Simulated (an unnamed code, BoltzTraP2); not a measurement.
## Carriers in LuVO4

Aim: where do the bands of LuVO4 have their extrema, how heavy are electrons and holes, and what Seebeck coefficient follows?

Calculated with the unnamed code; DFT PBEsol, scalar-relativistic, plane waves, PAW.

## Step 1: Starting point

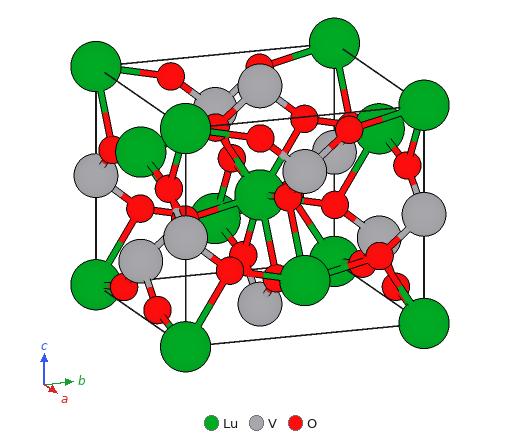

The starting structure, seen slightly off an axis (lutetium green, vanadium grey, oxygen red). This picture shows the conventional cell, with its axes. Some periodic images of atoms are drawn too.

## Step 2: A first look on a coarse mesh

A coarse mesh with broad smearing shows cheaply whether there is a gap and how far the cell is from rest. The later settings follow from it.

Input file input.yaml:

```yaml
crystal:
  lattice:
    - [-3.5115, 3.5115, 3.11525]
    - [3.5115, -3.5115, 3.11525]
    - [3.5115, 3.5115, -3.11525]
  atoms:
    - { symbol: Lu, position: [0.75, 0.25, 0.5] }
    - { symbol: Lu, position: [0.0, 0.0, 0.0] }
    - { symbol: V, position: [0.5, 0.5, 0.0] }
    - { symbol: V, position: [0.25, 0.75, 0.5] }
    - { symbol: O, position: [0.5151, 0.3289, 0.1862] }
    - { symbol: O, position: [0.0789, 0.3927, 0.3138] }
    - { symbol: O, position: [0.1427, 0.3289, 0.8138] }
    - { symbol: O, position: [0.0789, 0.7651, 0.6862] }
    - { symbol: O, position: [0.2349, 0.9211, 0.3138] }
    - { symbol: O, position: [0.6711, 0.4849, 0.8138] }
    - { symbol: O, position: [0.6073, 0.9211, 0.6862] }
    - { symbol: O, position: [0.6711, 0.8573, 0.1862] }
kpoints:
  mp_grid: { grid: [4, 4, 4] }
hamiltonian:
  xc: pbesol
scf:
  occupations: { method: gaussian, width: 0.05 }
output:
  forces: true
  stress: true
  eigenvalues: true
```

On the command line:

```bash
$ dft run input.yaml --threads 4 --pin off --max-ram 10240MiB --backend cpu --events-out ev --progress --plain --runs-dir out
```

Numbers of over 12 decimals in the logs are rounded to 6 here.

What it wrote:

```text
Engine: dft, x86_64-unknown-linux-gnu
Pseudopotentials: kind: paw
Pseudopotential: Lu, paw, valence charge 25, recommended cutoff 420 eV (normal), Lu.paw
Pseudopotential: V, paw, valence charge 13, recommended cutoff 420 eV (normal), V.paw
Pseudopotential: O, paw, valence charge 6, recommended cutoff 420 eV (normal), O.paw
Functional definition: PBEsol
  exchange = pbesol_x
  correlation = pbesol_c
Crystal: 12 atoms, lattice volume = 153.652 Å³
Basis set: ecut = 420 eV, 3031 PW (Γ), exchange–correlation on 80×80×80 points (8 copies of the dense FFT grid, shifted against one another)
Bands: 75, of which v1, the nominal top of the filled ones, is band 62 counted from 1 (61 counted from 0)
Symmetry: 16 space group operations
Space group: I41/amd (ITA 141), of the structure as read, at distance tolerance 5.4e-5 Å
k-points: 13 of 64
Non-local potential: Lu, projectors of the file, l = 0: 3, l = 1: 2, l = 2: 2, l = 3: 3
Non-local potential: V, projectors of the file, l = 0: 3, l = 1: 2, l = 2: 3, l = 3: 1
Non-local potential: O, projectors of the file, l = 0: 2, l = 1: 2, l = 2: 1
PAW form: soft (Blöchl's): semilocal exchange-correlation on the pseudo side does not see the compensation charge
PAW frozen core: Lu, regenerated for the run's functional, and the local potential with it (the file was generated under x = pbe(κ = 0.804, μ = 0.219515), c = pbe(β = 0.066725))
PAW frozen core: V, regenerated for the run's functional, and the local potential with it (the file was generated under x = pbe(κ = 0.804, μ = 0.219515), c = pbe(β = 0.066725))
PAW frozen core: O, regenerated for the run's functional, and the local potential with it (the file was generated under x = pbe(κ = 0.804, μ = 0.219515), c = pbe(β = 0.066725))
PAW one-centre angular grid: Lu, 590 points (default); XC on 64 Gauss nodes
PAW one-centre angular grid: V, 590 points (default); XC on 64 Gauss nodes
PAW one-centre angular grid: O, 110 points (default); XC on 64 Gauss nodes
Initial density: superposition of atomic densities (neutral atoms: chi_scale 0, normalization atom), corrected by the library's trained network
Initial wavefunctions: pseudopotential atomic-orbital guess
Functional: x = pbesol(κ = 0.804, μ = 0.123457), c = pbesol(β = 0.046)
SCF iter   1: F=—  HF=-39496.268017 eV  |F-HF|=—  |Δ(HF+E_count)|=         —  Δρ=1.52e-2  dr2=2.83e-1  ethr=1.77e-3  ⟨swp⟩=6.3  Hψ=4114  notcnv=0  defer=4
preconditioner: auto → Resta (q_TF=auto, 2.633 Å⁻¹)  ε∞=7.3  [insulator: Δε(μ)=2.907 eV  Ē_g=12.215 eV  σ=0.050 eV  W_gap=1.00  n_scr=46 (ndim 8)  ℏωp=30.5 eV  f_vac=0.116  D(μ)=0.00/eV (n_scr^D=0)  ε∞_Penn≈7.3]
SCF iter   2: F=—  HF=-39496.200054 eV  |F-HF|=—  |Δ(HF+E_count)|=   6.80e-2  Δρ=7.36e-3  dr2=9.04e-2  ethr=2.29e-4  ⟨swp⟩=3.2  Hψ=2035  notcnv=0  defer=113
SCF iter   3: F=—  HF=-39496.190082 eV  |F-HF|=—  |Δ(HF+E_count)|=   9.97e-3  Δρ=2.83e-3  dr2=1.29e-2  ethr=7.29e-5  ⟨swp⟩=2.8  Hψ=1433  notcnv=0  defer=74
automatic band count: iteration 3 solves 72 bands in place of 75: the levels show a gap, and the empty bands left out lie too high to hold charge; the band table lists the bands solved (type scf.n_extra_bands for more)
SCF iter   4: F=—  HF=-39496.188876 eV  |F-HF|=—  |Δ(HF+E_count)|=   1.21e-3  Δρ=1.19e-3  dr2=1.96e-3  ethr=1.04e-5  ⟨swp⟩=2.0  Hψ=1367  notcnv=0  defer=74
SCF iter   5: F=—  HF=-39496.189030 eV  |F-HF|=—  |Δ(HF+E_count)|=   1.53e-4  Δρ=3.75e-4  dr2=2.37e-4  ethr=1.58e-6  ⟨swp⟩=2.2  Hψ=1600  notcnv=0  defer=74
SCF iter   6: F=—  HF=-39496.188950 eV  |F-HF|=—  |Δ(HF+E_count)|=   7.97e-5  Δρ=1.39e-4  dr2=2.95e-5  ethr=1.91e-7  ⟨swp⟩=2.2  Hψ=1768  notcnv=0  defer=74
SCF iter   7: F=—  HF=-39496.188947 eV  |F-HF|=—  |Δ(HF+E_count)|=   2.38e-6  Δρ=3.46e-5  dr2=2.00e-6  ethr=2.38e-8  ⟨swp⟩=2.0  Hψ=1561  notcnv=0  defer=74
SCF iter   8: F=—  HF=-39496.188949 eV  |F-HF|=—  |Δ(HF+E_count)|=   1.33e-6  Δρ=2.21e-5  dr2=9.01e-7  ethr=1.62e-9  ⟨swp⟩=2.4  Hψ=1669  notcnv=0  defer=74
SCF iter   9: F=—  HF=-39496.188949 eV  |F-HF|=—  |Δ(HF+E_count)|=   6.70e-8  Δρ=8.78e-6  dr2=1.29e-7  ethr=7.27e-10  ⟨swp⟩=2.0  Hψ=1438  notcnv=0  defer=74
SCF iter  10: F=-39496.188949 eV  HF=-39496.188949 eV  |F-HF|=1.15e-8  |Δ(HF+E_count)|=   1.43e-9  Δρ=2.35e-6  dr2=1.18e-8  ethr=8.06e-11  ⟨swp⟩=12.9  Hψ=5118  notcnv=0
SCF 1 converged in 10 iterations: F = -39496.188949 eV  dr2 = 1.18e-8
  greatest PAW one-centre occupation: 1.000 electrons in one spin orbital (limit 2), on the V atom at site 3 (counted from 0), in its partial waves of l = 0
SCF converged after 10 iterations
Free energy (F): -39496.188949 eV
Harris-Foulkes:  -39496.188949 eV  (|F-HF|=1.15e-8)
Internal energy: -39496.188949 eV  (E = F + TS)
E sigma→0 (E₀):  -39496.188949 eV
Fermi energy:    9.289021 eV
--- Per-component energies (eV) ---
  E_band       = -652.948297
  E_kinetic    = 2908.321405
  E_local      = -20095.191556  (includes V_loc(G=0)·N_el)
  E_nonlocal   = 1452.218041
  E_hartree    = 8321.292940
  E_xc         = -1274.443947
  E_vxc        = -1592.059516  (∫ρ·V_xc dr)
  E_paw        = -17895.645330  (= ΣΔE_a)
  E_vpaw       = 31.153923  (= ΣTr[D̂ρ^β])
  E_aug_tail   = 0.020354  (compensation charges beyond the density's cutoff)
  E_ewald      = -12915.726853
  E_core_change = 2.965997  (= ΣΔE_core)
  E_smearing   = -0.000000  (= −TS)
  E_closure    = -0.000000  (closes the sum)
  Σ components = -39496.188949   (vs F -39496.188949, Δ=0.00e0)
--- Forces (eV/Å), atoms counted from 1 ---
  atom   1  Lu    -0.00000000    -0.00000000     0.00000000
  atom   2  Lu     0.00000000    -0.00000000     0.00000000
  atom   3  V      0.00000000     0.00000000     0.00000000
  atom   4  V      0.00000000    -0.00000000     0.00000000
  atom   5  O      0.00000000     0.76584334    -0.75431259
  atom   6  O     -0.76584334    -0.00000000    -0.75431259
  atom   7  O      0.00000000    -0.76584334    -0.75431259
  atom   8  O      0.76584334     0.00000000    -0.75431259
  atom   9  O      0.00000000    -0.76584334     0.75431259
  atom  10  O     -0.76584334     0.00000000     0.75431259
  atom  11  O      0.00000000     0.76584334     0.75431259
  atom  12  O      0.76584334     0.00000000     0.75431259
  max |Σ_I F_I| component: 1.11e-16 eV/Å
--- Stress (GPa, compression-positive) ---
        0.833330       0.000000      -0.000000
        0.000000       0.833330       0.000000
        0.000000      -0.000000       0.459595
  P = ⅓ Tr σ = 0.7088 GPa (7.088 kbar)
--- Band table (eV; the first three rows and the last of 13) ---
  k-point 0: bands = [... 58 lower, 7.4436, 7.4626, 7.4626, 7.7712, 10.8068, 11.4306, 11.8436, 11.8588, ... 6 higher]
  k-point 1: bands = [... 58 lower, 7.2632, 7.3338, 7.4894, 7.6706, 11.0891, 11.4579, 11.7059, 11.9334, ... 6 higher]
  k-point 2: bands = [... 58 lower, 7.0821, 7.0821, 7.5090, 7.5090, 11.4861, 11.4861, 11.7500, 11.7500, ... 6 higher]
  k-point 12: bands = [... 58 lower, 7.1391, 7.1391, 7.2586, 7.2586, 11.5694, 11.5694, 11.9389, 11.9389, ... 6 higher]
```

Run time: 19 s. Hardware: 4 threads of Intel Xeon at 2.50GHz (Skylake/Cascade Lake), shared host; peak memory 0.65 GiB.

Reading the cycles: dr2 is the Hartree energy of the density residual (eV), the measure of convergence; HF is the Harris–Foulkes estimate of the energy, which meets the free energy F at convergence.

This step gave:

* free energy: -39496.1889 eV
* pressure: 0.7088 GPa
* energy per atom: -3291.3491 eV
* volume per atom: 12.80 Å³/atom
* VBM k: 0, 0, 0
* CBM k: 0, 0, 0
* gap on the ground-state mesh: 3.036 eV
* direct gap on the ground-state mesh: 3.036 eV

Force by atom:

```csv
atom,x (eV/Å),y (eV/Å),z (eV/Å),size
Lu1,0.00,0.00,0.00,0.00
Lu2,0.00,0.00,0.00,0.00
V3,0.00,0.00,0.00,0.00
V4,0.00,0.00,0.00,0.00
O5,0.00,0.77,-0.75,1.07
O6,-0.77,0.00,-0.75,1.07
O7,0.00,-0.77,-0.75,1.07
O8,0.77,0.00,-0.75,1.07
O9,0.00,-0.77,0.75,1.07
O10,-0.77,0.00,0.75,1.07
O11,0.00,0.77,0.75,1.07
O12,0.77,0.00,0.75,1.07
```

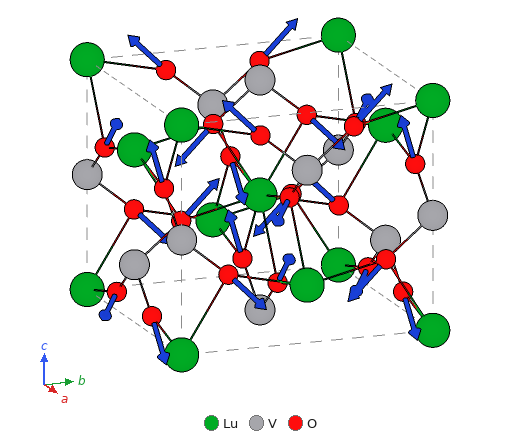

Force as arrows, the longest 1.07 eV/Å. Some periodic images of atoms are drawn too.

The cell starts near rest (0.7 GPa), and the mesh shows a gap of 3.04 eV.

## Step 3: Run at the given cell

The cell keeps its given size, so that the results do not carry the functional's error in volume. The ions relax in it.

Changes to input.yaml since step 2:

```diff
@@ -19,3 +19,3 @@
 kpoints:
-  mp_grid: { grid: [4, 4, 4] }
+  mp_grid: { grid: [6, 6, 6] }
 hamiltonian:
@@ -23,3 +23,3 @@
 scf:
-  occupations: { method: gaussian, width: 0.05 }
+  occupations: { method: gaussian, width: 0.02 }
 output:
@@ -28 +28,6 @@
   eigenvalues: true
+  populations: true
+relax:
+  adjacent_minimum: "off"
+  f_tol: 0.001
+  max_steps: 60
```

What it wrote:

```text
Lu: projections on atomic orbitals take those of the free atom [Kr 4d10] 4f14 5s2 5p6 5d1 6s2, of charge +0.00 (hamiltonian.pseudopotentials.projection_atoms); the dataset's partial waves leave at most 5.1e-5 of an orbital's norm unspanned inside its sphere
[...]
Crystal: 12 atoms, lattice volume = 153.652 Å³
Basis set: ecut = 420 eV, 3031 PW (Γ), exchange–correlation on 80×80×80 points (8 copies of the dense FFT grid, shifted against one another)
Bands: 75, of which v1, the nominal top of the filled ones, is band 62 counted from 1 (61 counted from 0)
Symmetry: 16 space group operations
[...]
k-points: 30 of 216
[...]
SCF iter   1: F=—  HF=-39496.268375 eV  |F-HF|=—  |Δ(HF+E_count)|=         —  Δρ=1.52e-2  dr2=2.84e-1  ethr=1.77e-3  ⟨swp⟩=6.0  Hψ=9644  notcnv=0  defer=7
[...]
SCF iter   9: F=-39496.188990 eV  HF=-39496.188990 eV  |F-HF|=7.57e-9  |Δ(HF+E_count)|=   3.70e-8  Δρ=4.32e-6  dr2=2.99e-8  ethr=8.06e-11  ⟨swp⟩=13.7  Hψ=16227  notcnv=0
SCF 1 converged in 9 iterations: F = -39496.188990 eV  dr2 = 2.99e-8
[...]
relax step   1: F+E_penalty+E_count = -39496.18899027 eV  Δ(F+E_penalty+E_count) = +0.000e0 eV  max|allowed force component| = 7.659e-1 eV/Å  Δτ_max = 0.0000 Å  (9 SCF iters, dr2 threshold 1.00e-7 eV, accepted)
[...]
iter 1 solved again at ethr=1.13e-5 eV; its pass at ethr=3.10e-3 eV (dr2=1.40e-2 eV) is discarded
[...]
SCF iter   6: F=-39496.278522 eV  HF=-39496.278524 eV  |F-HF|=1.37e-6  |Δ(HF+E_count)|=   2.01e-5  Δρ=4.53e-5  dr2=2.35e-6  ethr=1.90e-8  ⟨swp⟩=8.9  Hψ=11855  notcnv=0
SCF 2 converged in 6 iterations: F = -39496.278522 eV  dr2 = 2.35e-6
relax step   2: F+E_penalty+E_count = -39496.27852233 eV  Δ(F+E_penalty+E_count) = -8.953e-2 eV  max|allowed force component| = 2.637e-1 eV/Å  Δτ_max = 0.0171 Å  (6 SCF iters, dr2 threshold 3.67e-5 eV, accepted)
SCF iter   1: F=—  HF=-39496.291470 eV  |F-HF|=—  |Δ(HF+E_count)|=         —  Δρ=1.21e-3  dr2=3.31e-3  ethr=4.57e-5  ⟨swp⟩=4.0  Hψ=4274  notcnv=0  defer=262
[...]
SCF iter   6: F=-39496.290944 eV  HF=-39496.290945 eV  |F-HF|=2.49e-7  |Δ(HF+E_count)|=   6.03e-6  Δρ=2.79e-5  dr2=9.98e-7  ethr=3.51e-9  ⟨swp⟩=14.1  Hψ=14166  notcnv=0
SCF 3 converged in 6 iterations: F = -39496.290944 eV  dr2 = 9.98e-7
relax step   3: F+E_penalty+E_count = -39496.29094447 eV  Δ(F+E_penalty+E_count) = -1.242e-2 eV  max|allowed force component| = 2.015e-2 eV/Å  Δτ_max = 0.0107 Å  (6 SCF iters, dr2 threshold 4.35e-6 eV, accepted)
[...]
relax step   4: F+E_penalty+E_count = -39496.29118213 eV  Δ(F+E_penalty+E_count) = -2.377e-4 eV  max|allowed force component| = 1.136e-2 eV/Å  Δτ_max = 0.0020 Å  (7 SCF iters, dr2 threshold 2.54e-8 eV, accepted)
[...]
relax step   5: F+E_penalty+E_count = -39496.29121403 eV  Δ(F+E_penalty+E_count) = -3.190e-5 eV  max|allowed force component| = 1.533e-4 eV/Å  Δτ_max = 0.0009 Å  (7 SCF iters, dr2 threshold 8.06e-9 eV, accepted)
[...]
SCF iter   3: F=-39496.291214 eV  HF=-39496.291214 eV  |F-HF|=1.24e-10  |Δ(HF+E_count)|=  5.09e-11  Δρ=4.18e-7  dr2=2.10e-10  ethr=1.00e-12  ⟨swp⟩=4.1  Hψ=10818  notcnv=0
SCF 6 converged in 3 iterations: F = -39496.291214 eV  dr2 = 2.10e-10
relax step   6: F+E_penalty+E_count = -39496.29121403 eV  Δ(F+E_penalty+E_count) = -2.765e-10 eV  max|allowed force component| = 1.512e-4 eV/Å  Δτ_max = 0.0000 Å  (3 SCF iters, accepted)
SCF converged after 3 iterations
Free energy (F): -39496.291214 eV
[...]
Internal energy: -39496.291214 eV  (E = F + TS)
E sigma→0 (E₀):  -39496.291214 eV
Fermi energy:    9.200885 eV
[...]
--- Forces (eV/Å), atoms counted from 1 ---
  atom   1  Lu     0.00000000    -0.00000000     0.00000000
  atom   2  Lu     0.00000000     0.00000000     0.00000000
  atom   3  V     -0.00000000     0.00000000     0.00000000
  atom   4  V      0.00000000    -0.00000000     0.00000000
  atom   5  O      0.00000000    -0.00003611    -0.00015122
  atom   6  O      0.00003611     0.00000000    -0.00015122
  atom   7  O      0.00000000     0.00003611    -0.00015122
  atom   8  O     -0.00003611    -0.00000000    -0.00015122
  atom   9  O      0.00000000     0.00003611     0.00015122
  atom  10  O      0.00003611     0.00000000     0.00015122
  atom  11  O     -0.00000000    -0.00003611     0.00015122
  atom  12  O     -0.00003611     0.00000000     0.00015122
  max |Σ_I F_I| component: 4.99e-18 eV/Å
--- Stress (GPa, compression-positive) ---
       -1.535857       0.000000       0.000000
        0.000000      -1.535857       0.000000
        0.000000      -0.000000      -3.133128
  P = ⅓ Tr σ = -2.0683 GPa (-20.683 kbar)
--- Band table (eV; the first three rows and the last of 30) ---
  k-point 0: bands = [... 58 lower, 7.4499, 7.4999, 7.4999, 7.7562, 10.6456, 11.2116, 11.6082, 11.6099, ... 9 higher]
  k-point 1: bands = [... 58 lower, 7.3591, 7.3909, 7.5104, 7.7134, 10.7713, 11.2266, 11.5454, 11.6571, ... 9 higher]
  k-point 2: bands = [... 58 lower, 7.1722, 7.2753, 7.5064, 7.5916, 11.0705, 11.2912, 11.4184, 11.6955, ... 9 higher]
  k-point 29: bands = [... 58 lower, 7.1828, 7.1828, 7.2851, 7.2851, 11.3454, 11.3454, 11.6945, 11.6945, ... 9 higher]
--- Relaxed structure (6 steps of the walk, 6 accepted, 0 SCFs on fresh bases) ---
  F+E_penalty+E_count = -39496.29121403 eV   max|allowed force component| = 1.512e-4 eV/Å
  atoms:
    - { symbol: Lu, position: [0.75, 0.25, 0.5] }
    - { symbol: Lu, position: [0, 0, 0] }
    - { symbol: V, position: [0.5, 0.5, 0] }
    - { symbol: V, position: [0.25, 0.75, 0.5] }
    - { symbol: O, position: [0.511285, 0.324299, 0.186986] }
    - { symbol: O, position: [0.074299, 0.387313, 0.313014] }
    - { symbol: O, position: [0.137313, 0.324299, 0.813014] }
    - { symbol: O, position: [0.074299, 0.761285, 0.686986] }
    - { symbol: O, position: [0.238715, 0.925701, 0.313014] }
    - { symbol: O, position: [0.675701, 0.488715, 0.813014] }
    - { symbol: O, position: [0.612687, 0.925701, 0.686986] }
    - { symbol: O, position: [0.675701, 0.862687, 0.186986] }
--- Löwdin populations: 12 sites ---
  site symbol       q [e]
     0     Lu     23.9679
     1     Lu     23.9679
     2      V     11.6543
     3      V     11.6543
     4      O      6.5539
     5      O      6.5539
     6      O      6.5539
     7      O      6.5539
     8      O      6.5539
     9      O      6.5539
    10      O      6.5539
    11      O      6.5539
  spilling = 0.002617 (of n_electrons = 124.000000)
```

Run time: 2.8 min. Hardware: 4 threads; peak memory 0.81 GiB.

Relaxation path:

```csv
step,energy less that of the first step (eV),largest force component (eV/Å)
1,0.0000,0.7659
2,-0.0895,0.2637
3,-0.1020,0.0201
4,-0.1022,0.0114
5,-0.1022,0.0002
6,-0.1022,0.0002
```

The run keeps the 16 symmetry operations that it works with, so distortions that break them were not tested.

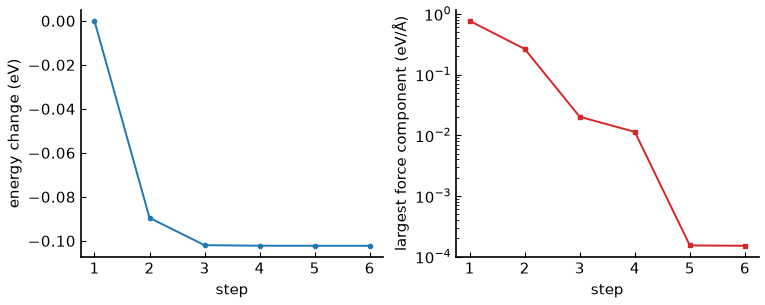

Energy and largest force along the relaxation.

The atoms that moved most (Å):

```csv
atom,dx,dy,dz,length
O12,0.006,0.000,0.029,0.029
O8,0.006,0.000,-0.029,0.029
O11,0.000,0.006,0.029,0.029
O5,0.000,0.006,-0.029,0.029
O9,0.000,-0.006,0.029,0.029
O6,-0.006,0.000,-0.029,0.029
O7,0.000,-0.006,-0.029,0.029
O10,-0.006,0.000,0.029,0.029
```

Numbers from this step:

| Quantity | Value |
| --- | --- |
| free energy | -39496.2912 eV |
| pressure | -2.068 GPa |
| energy per atom | -3291.3576 eV |
| gap on the ground-state mesh | 2.889 eV |
| direct gap on the ground-state mesh | 2.889 eV |

The relaxation ends 8.5 meV an atom lower, with a largest force component of 1.5e-4 eV/Å.

(Continued in part 2 of 3.)

[Launcher and loader lines and one remark on files are left out of these logs.]

[Logs are printed without paths, hosts, clocks, repeated set-up lines and the standing remarks that a program may print on its own settings, such as how far it seeks lower states.]

[Hosts, paths, dates, database ids (printed as entryN), source tags and the programs' standing remarks are cut or masked in the printed files.]
